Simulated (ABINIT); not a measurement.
# The band structure of NaF

Villiaumite (NaF), cubic, space group Fm3̄m (No. 225), a = 4.640 Å. The bands below were calculated in ABINIT with the PBEsol functional (a plane-wave cutoff of 1034 eV). Dots are the computed points. Zero is the top of the valence band.

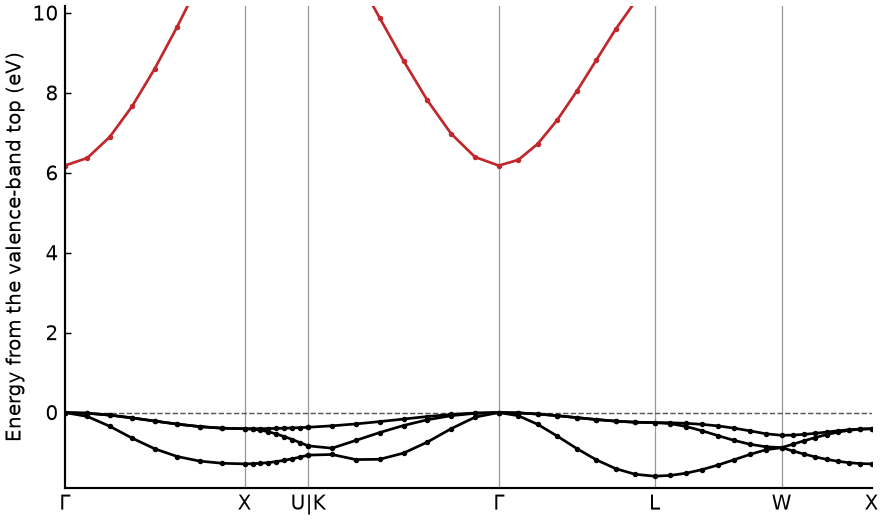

Both band edges lie at Γ on this path. The smallest gap on the path, 6.18 eV, is a vertical one to within 0.01 eV. The uppermost set of filled bands, three in number, spans 1.6 eV on these lines. PBEsol as a rule gives too small a gap, so the measured one is probably larger.

| point | highest filled (eV) | lowest empty (eV) | difference (eV) |
| --- | --- | --- | --- |
| Γ | 0.00 | 6.18 | 6.18 |
| X | −0.41 | 12.96 | 13.37 |
| U | −0.37 | 12.67 | 13.04 |
| K | −0.37 | 12.67 | 13.04 |
| L | −0.25 | 10.62 | 10.87 |
| W | −0.57 | 13.04 | 13.61 |

Some of these levels lie outside the frame of the plot.

Measured cost of this study's runs, whether or not they are used above (ABINIT, PBEsol, NaF, 2 atoms, cutoff 38 Ha), all on 1 thread of Arm Neoverse N1, shared host:

| run | k-mesh | wall time |
| --- | --- | --- |
| SCF | 8×8×8 | 34 s |
| bands | – | 25 s |

Each time is that of one step. Some steps read the files of earlier runs, which need not all be listed here.
